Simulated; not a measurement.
# Geometry relaxation of ScCd (part 1 of 2)

ScCd (2 atoms in the cell), computed with DFT PBEsol, scalar-relativistic, plane waves, PAW, no spin polarisation.

The structure was made by swapping elements on the sites of another compound; it need not be a known phase. It belongs to a series of runs on one base structure; here: Hg -> Cd on all its sites, cell and atoms relaxed. Figures and captions count atoms from 1; the log counts them from 0 in places.

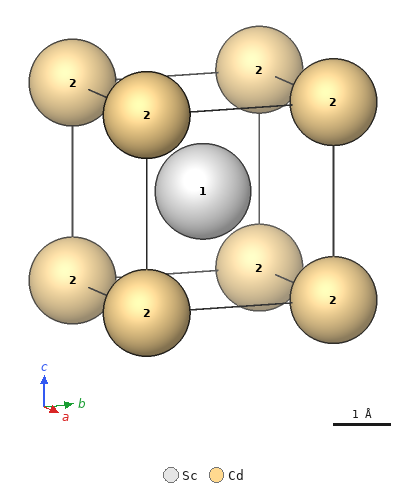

Fig. 1: The starting structure (spheres-only view of the cell of the calculation, seen slightly off an axis; atoms are numbered from 1 in the order of the input). An atom can appear more than once, as a periodic image.

## Input
```yaml
crystal:
  lattice:
    - [3.5616102733, 0.0, 0.0]
    - [0.0, 3.5616102733, 0.0]
    - [0.0, 0.0, 3.5616102733]
  atoms:
    - { symbol: Sc, position: [0.5, 0.5, 0.5] }
    - { symbol: Cd, position: [0.0, 0.0, 0.0] }
basis:
  ecutwfc: 420
kpoints:
  mp_grid: { grid: [12, 12, 12] }
hamiltonian:
  xc: pbesol
scf:
  occupations: { method: gaussian, width: 0.1 }
output:
  forces: true
  stress: true
  eigenvalues: true
  write_density: true
  write_potential: true
  elf: true
  volumetric_format: npy
relax:
  adjacent_minimum: "off"
  f_tol: 0.01
  max_steps: 60
  cell: { stress_tol: 0.1 }
```

Command:
```bash
dft run input.yaml --threads 1 --pin off --max-ram 2560MiB --backend cpu --events-out ev --progress --plain --runs-dir out
```

## What the program printed
```
Engine: dft, x86_64-unknown-linux-gnu
Pseudopotentials: kind: paw
Pseudopotential: Sc, paw, valence charge 11, recommended cutoff 420 eV (normal), Sc.paw
Pseudopotential: Cd, paw, valence charge 20, recommended cutoff 420 eV (normal), Cd.paw
Functional definition: PBEsol
  exchange = pbesol_x
  correlation = pbesol_c
Crystal: 2 atoms, lattice volume = 45.179 Å³
Basis set: ecut = 420 eV, 895 PW (Γ), exchange–correlation on 48×48×48 points (8 copies of the dense FFT grid, shifted against one another)
Bands: 20, of which v1, the nominal top of the filled ones, is band 16 counted from 1 (15 counted from 0)
Symmetry: 48 space group operations
Space group: Pm-3m (ITA 221), of the structure as read, at distance tolerance 3.6e-5 Å
k-points: 84 of 1728
Non-local potential: Sc, projectors of the file, l = 0: 3, l = 1: 2, l = 2: 3, l = 3: 1
Non-local potential: Cd, projectors of the file, l = 0: 3, l = 1: 2, l = 2: 2, l = 3: 1
PAW form: soft (Blöchl's): semilocal exchange-correlation on the pseudo side does not see the compensation charge
PAW frozen core: Sc, regenerated for the run's functional, and the local potential with it (the file was generated under x = pbe(κ = 0.804, μ = 0.2195149727645171), c = pbe(β = 0.06672455060314922))
PAW frozen core: Cd, regenerated for the run's functional, and the local potential with it (the file was generated under x = pbe(κ = 0.804, μ = 0.2195149727645171), c = pbe(β = 0.06672455060314922))
PAW one-centre angular grid: Sc, 590 points (default); XC on 64 Gauss nodes
PAW one-centre angular grid: Cd, 590 points (default); XC on 64 Gauss nodes
Initial density: superposition of atomic densities (neutral atoms: chi_scale 0, normalization atom), corrected by the library's trained network
Initial wavefunctions: pseudopotential atomic-orbital guess
Functional: x = pbesol(κ = 0.804, μ = 0.12345679012345678), c = pbesol(β = 0.046)
SCF iter   1: F=—  HF=-10296.061784 eV  |F-HF|=—  |Δ(HF+E_count)|=         —  Δρ=6.11e-3  dr2=1.77e-2  ethr=1.77e-3  ⟨swp⟩=3.8  Hψ=6363  notcnv=0
preconditioner: auto → Kerker (q_TF=auto, 2.562 Å⁻¹)  [metal: Δε(μ)=0.017 eV  Ē_g=8.219 eV  σ=0.100 eV  W_gap=0.10  n_scr=18 (ndim 8)  ℏωp=21.4 eV  f_vac=0.000  D(μ)=1.97/eV (n_scr^D=18)]
SCF iter   2: F=—  HF=-10296.057215 eV  |F-HF|=—  |Δ(HF+E_count)|=   4.57e-3  Δρ=2.12e-3  dr2=2.39e-3  ethr=5.71e-5  ⟨swp⟩=3.0  Hψ=3554  notcnv=0
SCF iter   3: F=—  HF=-10296.056523 eV  |F-HF|=—  |Δ(HF+E_count)|=   6.92e-4  Δρ=6.42e-4  dr2=1.29e-4  ethr=7.72e-6  ⟨swp⟩=2.8  Hψ=2651  notcnv=0
SCF iter   4: F=—  HF=-10296.056517 eV  |F-HF|=—  |Δ(HF+E_count)|=   6.33e-6  Δρ=1.85e-4  dr2=1.02e-5  ethr=4.16e-7  ⟨swp⟩=2.2  Hψ=2404  notcnv=0
SCF iter   5: F=—  HF=-10296.056462 eV  |F-HF|=—  |Δ(HF+E_count)|=   5.52e-5  Δρ=5.29e-5  dr2=1.47e-6  ethr=3.30e-8  ⟨swp⟩=2.0  Hψ=2805  notcnv=0
SCF iter   6: F=-10296.056462 eV  HF=-10296.056462 eV  |F-HF|=2.52e-8  |Δ(HF+E_count)|=   4.23e-8  Δρ=1.25e-5  dr2=6.48e-8  ethr=3.23e-10  ⟨swp⟩=5.2  Hψ=8899  notcnv=0
SCF 1 converged in 6 iterations: F = -10296.056462 eV  dr2 = 6.48e-8
  greatest PAW one-centre occupation: 1.000 electrons in one spin orbital (limit 2), on the Cd atom at site 1 (counted from 0), in its partial waves of l = 0
relax step   1: F+E_penalty+E_count = -10296.05646184 eV  Δ(F+E_penalty+E_count) = +0.000e0 eV  max|allowed force component| = 3.307e-29 eV/Å  Δτ_max = 0.0000 Å  P = -4.252 GPa  Ω = 45.179 Å³  (6 SCF iters, dr2 threshold 1.00e-7 eV, accepted)
Crystal: 2 atoms, lattice volume = 41.024 Å³
Basis set: ecut = 420 eV, 799 PW (Γ), exchange–correlation on 48×48×48 points (8 copies of the dense FFT grid, shifted against one another)
Initial density: handed on by an earlier stage of this run
Initial wavefunctions: those handed on with the density
iter 1 solved again at ethr=1.63e-4 eV; its pass at ethr=3.10e-3 eV (dr2=5.05e-2 eV) is discarded
SCF iter   1: F=—  HF=-10296.102481 eV  |F-HF|=—  |Δ(HF+E_count)|=         —  Δρ=9.01e-3  dr2=5.17e-2  ethr=1.63e-4  ⟨swp⟩=1.0  Hψ=8410  notcnv=0
preconditioner: auto → Kerker (q_TF=auto, 2.604 Å⁻¹)  [metal: Δε(μ)=0.015 eV  Ē_g=8.320 eV  σ=0.100 eV  W_gap=0.09  n_scr=18 (ndim 8)  ℏωp=22.5 eV  f_vac=0.000  D(μ)=2.51/eV (n_scr^D=26)]
SCF iter   2: F=—  HF=-10296.089690 eV  |F-HF|=—  |Δ(HF+E_count)|=   1.28e-2  Δρ=3.20e-3  dr2=7.83e-3  ethr=1.63e-4  ⟨swp⟩=2.0  Hψ=2675  notcnv=0
SCF iter   3: F=—  HF=-10296.087237 eV  |F-HF|=—  |Δ(HF+E_count)|=   2.45e-3  Δρ=1.42e-3  dr2=1.02e-3  ethr=2.53e-5  ⟨swp⟩=1.5  Hψ=2327  notcnv=0
SCF iter   4: F=—  HF=-10296.086932 eV  |F-HF|=—  |Δ(HF+E_count)|=   3.05e-4  Δρ=3.15e-4  dr2=2.28e-5  ethr=3.29e-6  ⟨swp⟩=2.2  Hψ=2582  notcnv=0
SCF iter   5: F=—  HF=-10296.086856 eV  |F-HF|=—  |Δ(HF+E_count)|=   7.61e-5  Δρ=6.12e-5  dr2=1.33e-6  ethr=7.37e-8  ⟨swp⟩=2.0  Hψ=2726  notcnv=0
SCF iter   6: F=-10296.086856 eV  HF=-10296.086856 eV  |F-HF|=6.86e-8  |Δ(HF+E_count)|=   2.13e-7  Δρ=1.77e-5  dr2=1.38e-7  ethr=6.45e-10  ⟨swp⟩=8.0  Hψ=10228  notcnv=0
SCF 2 converged in 6 iterations: F = -10296.086856 eV  dr2 = 1.38e-7
relax step   2: F+E_penalty+E_count = -10296.08685572 eV  Δ(F+E_penalty+E_count) = -3.039e-2 eV  max|allowed force component| = 4.865e-30 eV/Å  Δτ_max = 0.0000 Å  P = +2.574 GPa  Ω = 41.024 Å³  energy of the carried Pulay correction = +6.951e-4 eV  (6 SCF iters, dr2 threshold 2.00e-7 eV, accepted)
Crystal: 2 atoms, lattice volume = 42.498 Å³
Basis set: ecut = 420 eV, 847 PW (Γ), exchange–correlation on 48×48×48 points (8 copies of the dense FFT grid, shifted against one another)
iter 1 solved again at ethr=2.47e-5 eV; its pass at ethr=3.10e-3 eV (dr2=7.67e-3 eV) is discarded
SCF iter   1: F=—  HF=-10296.099228 eV  |F-HF|=—  |Δ(HF+E_count)|=         —  Δρ=3.40e-3  dr2=7.87e-3  ethr=2.47e-5  ⟨swp⟩=1.0  Hψ=8442  notcnv=0
preconditioner: auto → Kerker (q_TF=auto, 2.589 Å⁻¹)  [metal: Δε(μ)=0.017 eV  Ē_g=8.539 eV  σ=0.100 eV  W_gap=0.09  n_scr=18 (ndim 8)  ℏωp=22.1 eV  f_vac=0.000  D(μ)=2.06/eV (n_scr^D=18)]
SCF iter   2: F=—  HF=-10296.097285 eV  |F-HF|=—  |Δ(HF+E_count)|=   1.94e-3  Δρ=1.26e-3  dr2=1.29e-3  ethr=2.47e-5  ⟨swp⟩=2.0  Hψ=2209  notcnv=0
SCF iter   3: F=—  HF=-10296.096878 eV  |F-HF|=—  |Δ(HF+E_count)|=   4.07e-4  Δρ=5.48e-4  dr2=1.55e-4  ethr=4.17e-6  ⟨swp⟩=2.0  Hψ=2272  notcnv=0
SCF iter   4: F=—  HF=-10296.096749 eV  |F-HF|=—  |Δ(HF+E_count)|=   1.29e-4  Δρ=1.10e-4  dr2=2.99e-6  ethr=5.01e-7  ⟨swp⟩=2.0  Hψ=2313  notcnv=0
SCF iter   5: F=-10296.096749 eV  HF=-10296.096749 eV  |F-HF|=8.79e-8  |Δ(HF+E_count)|=   3.18e-7  Δρ=2.23e-5  dr2=1.78e-7  ethr=6.45e-10  ⟨swp⟩=5.4  Hψ=9432  notcnv=0
the search or the solves at the SCF's close seem to have found levels that the self-consistency loop had missed (the run counts 2). By its estimate they hold under 1e-12 electrons; where the run keeps them, the occupations were computed again with them
SCF 3 converged in 5 iterations: F = -10296.096749 eV  dr2 = 1.78e-7
relax step   3: F+E_penalty+E_count = -10296.09674868 eV  Δ(F+E_penalty+E_count) = -9.893e-3 eV  max|allowed force component| = 4.125e-30 eV/Å  Δτ_max = 0.0000 Å  P = -0.278 GPa  Ω = 42.498 Å³  energy of the carried Pulay correction = +4.410e-4 eV  (5 SCF iters, dr2 threshold 2.00e-7 eV, accepted)
Crystal: 2 atoms, lattice volume = 42.350 Å³
iter 1 solved again at ethr=1.40e-7 eV; its pass at ethr=3.10e-3 eV (dr2=4.35e-5 eV) is discarded
SCF iter   1: F=—  HF=-10296.096993 eV  |F-HF|=—  |Δ(HF+E_count)|=         —  Δρ=3.22e-4  dr2=6.92e-5  ethr=1.40e-7  ⟨swp⟩=2.2  Hψ=8226  notcnv=0
preconditioner: auto → Kerker (q_TF=auto, 2.590 Å⁻¹)  [metal: Δε(μ)=0.016 eV  Ē_g=8.439 eV  σ=0.100 eV  W_gap=0.09  n_scr=18 (ndim 8)  ℏωp=22.1 eV  f_vac=0.000  D(μ)=2.16/eV (n_scr^D=18)]
SCF iter   2: F=—  HF=-10296.096914 eV  |F-HF|=—  |Δ(HF+E_count)|=   7.89e-5  Δρ=1.18e-4  dr2=1.06e-5  ethr=1.40e-7  ⟨swp⟩=2.0  Hψ=2282  notcnv=0
SCF iter   3: F=—  HF=-10296.096910 eV  |F-HF|=—  |Δ(HF+E_count)|=   3.32e-6  Δρ=5.06e-5  dr2=1.29e-6  ethr=3.43e-8  ⟨swp⟩=2.0  Hψ=2252  notcnv=0
SCF iter   4: F=-10296.096910 eV  HF=-10296.096910 eV  |F-HF|=8.68e-9  |Δ(HF+E_count)|=   3.81e-7  Δρ=1.14e-5  dr2=3.04e-8  ethr=6.22e-10  ⟨swp⟩=8.0  Hψ=9941  notcnv=0
SCF 4 converged in 4 iterations: F = -10296.096910 eV  dr2 = 3.04e-8
relax step   4: F+E_penalty+E_count = -10296.09690996 eV  Δ(F+E_penalty+E_count) = -1.613e-4 eV  max|allowed force component| = 2.761e-30 eV/Å  Δτ_max = 0.0000 Å  P = -0.015 GPa  Ω = 42.350 Å³  energy of the carried Pulay correction = +4.661e-4 eV  (4 SCF iters, dr2 threshold 1.93e-7 eV, accepted)
Initial wavefunctions: pseudopotential atomic-orbital guess (no wavefunctions were taken with the density)
iter 1 solved again at ethr=8.63e-9 eV; its pass at ethr=3.10e-3 eV (dr2=2.68e-6 eV) is discarded
SCF iter   1: F=—  HF=-10296.096469 eV  |F-HF|=—  |Δ(HF+E_count)|=         —  Δρ=1.19e-4  dr2=1.04e-6  ethr=8.63e-9  ⟨swp⟩=3.0  Hψ=10731  notcnv=0
preconditioner: auto → Kerker (q_TF=auto, 2.590 Å⁻¹)  [metal: Δε(μ)=0.016 eV  Ē_g=8.449 eV  σ=0.100 eV  W_gap=0.09  n_scr=18 (ndim 8)  ℏωp=22.1 eV  f_vac=0.000  D(μ)=2.15/eV (n_scr^D=18)]
SCF iter   2: F=—  HF=-10296.096408 eV  |F-HF|=—  |Δ(HF+E_count)|=   6.17e-5  Δρ=5.71e-5  dr2=2.60e-7  ethr=3.36e-9  ⟨swp⟩=2.0  Hψ=2688  notcnv=0
SCF iter   3: F=—  HF=-10296.096408 eV  |F-HF|=—  |Δ(HF+E_count)|=   8.69e-8  Δρ=1.51e-5  dr2=2.60e-8  ethr=8.39e-10  ⟨swp⟩=2.1  Hψ=2963  notcnv=0
SCF iter   4: F=—  HF=-10296.096408 eV  |F-HF|=—  |Δ(HF+E_count)|=   2.86e-9  Δρ=1.43e-6  dr2=8.08e-10  ethr=8.38e-11  ⟨swp⟩=2.0  Hψ=2260  notcnv=0
SCF iter   5: F=—  HF=-10296.096408 eV  |F-HF|=—  |Δ(HF+E_count)|=  6.55e-11  Δρ=4.77e-7  dr2=8.53e-11  ethr=1.00e-12  ⟨swp⟩=5.1  Hψ=6606  notcnv=0
SCF iter   6: F=-10296.096408 eV  HF=-10296.096408 eV  |F-HF|=3.64e-12  |Δ(HF+E_count)|=  1.46e-11  Δρ=1.18e-7  dr2=7.41e-12  ethr=1.00e-12  ⟨swp⟩=4.8  Hψ=6125  notcnv=0
SCF 5 converged in 6 iterations: F = -10296.096408 eV  dr2 = 7.41e-12
relax step   5: F+E_penalty+E_count = -10296.09640778 eV  Δ(F+E_penalty+E_count) = +5.022e-4 eV  max|allowed force component| = 2.630e-30 eV/Å  Δτ_max = 0.0000 Å  P = -0.013 GPa  Ω = 42.350 Å³  stress off target by 1.31e-2 GPa  SCF on the basis re-selected at this cell (its energy is not comparable with the rows above)  (6 SCF iters)
```

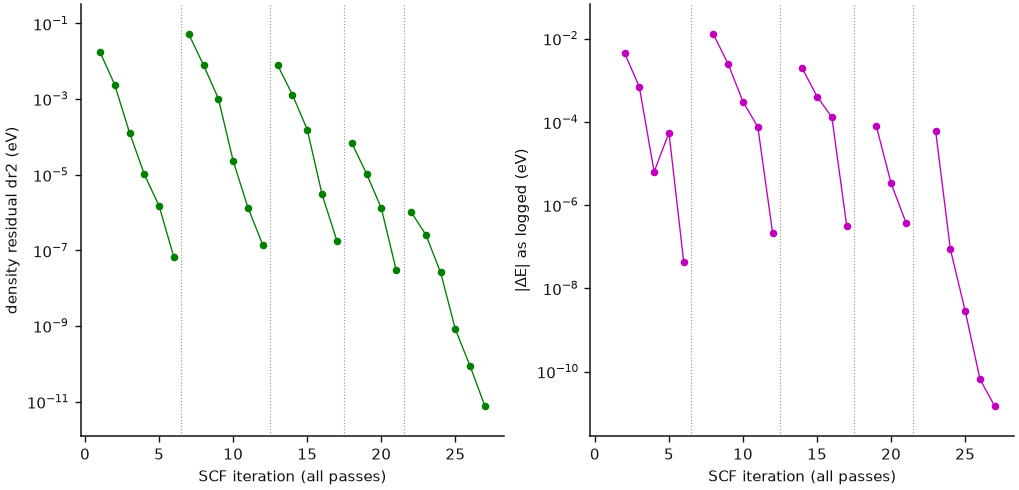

Fig. 2: Convergence of the self-consistent field: density residual dr2 and size of the energy change against the SCF iteration. The dotted lines part the SCF passes of the relaxation: geometry steps, rejected trials and re-solves on a re-selected basis. The 5 passes take 4 to 6 iterations each, 27 in all.

The PBEsol cell relaxation behind this (2 atoms in its input) took 11 s (wall time) on one thread of Intel Xeon 6975P-C (Granite Rapids), with a peak memory of 0.43 GiB. The host was shared with other jobs. The program was a development build.
